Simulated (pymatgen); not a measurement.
# Site occupancy in a powder pattern: Al for Fe in EuFe₂As₂

EuFe₂As₂, orthorhombic, space group Fmmm (No. 69); a = 5.498 Å, b = 5.555 Å and c = 12.059 Å. Kinematic patterns for neutrons of 2.52 Å, with 40 % of the Fe atoms replaced at random by Al. Each pattern is scaled to its strongest line.

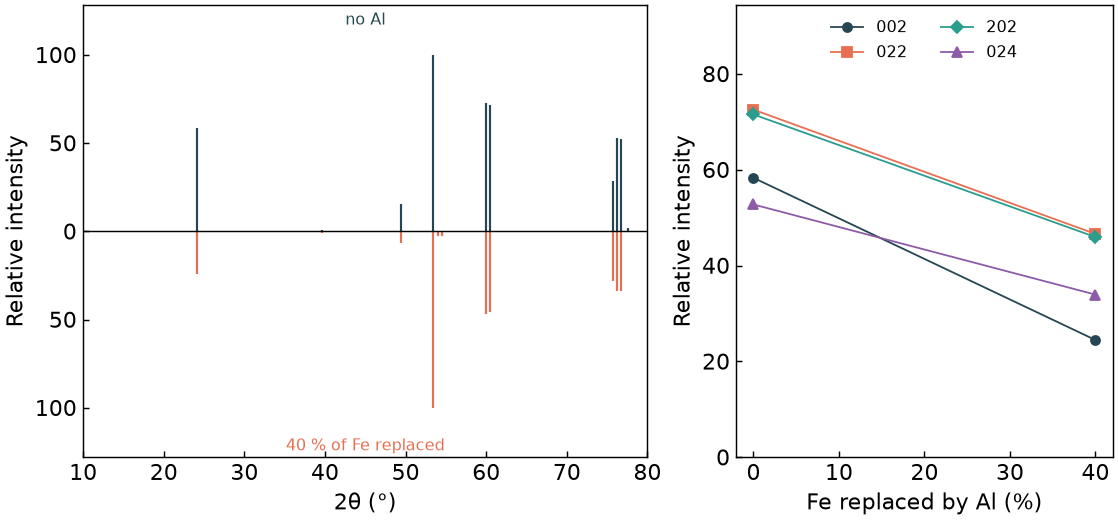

(002) at 24.12° changes most, from 58 % of the strongest line to 24 %. For neutrons Fe has a scattering length of 9.4 fm and Al one of 3.4 fm, so the site's average goes to 7.0 fm. The cell was kept fixed, so the lines stay where they are; in a real solid solution the lattice constants would change too and shift them.

Values given without a source come from calculations.

What the underlying runs cost (pymatgen, neutron powder pattern, EuFe2As2): 2 runs, 1.5 s each, on 1 thread of Arm Neoverse V1, shared host.
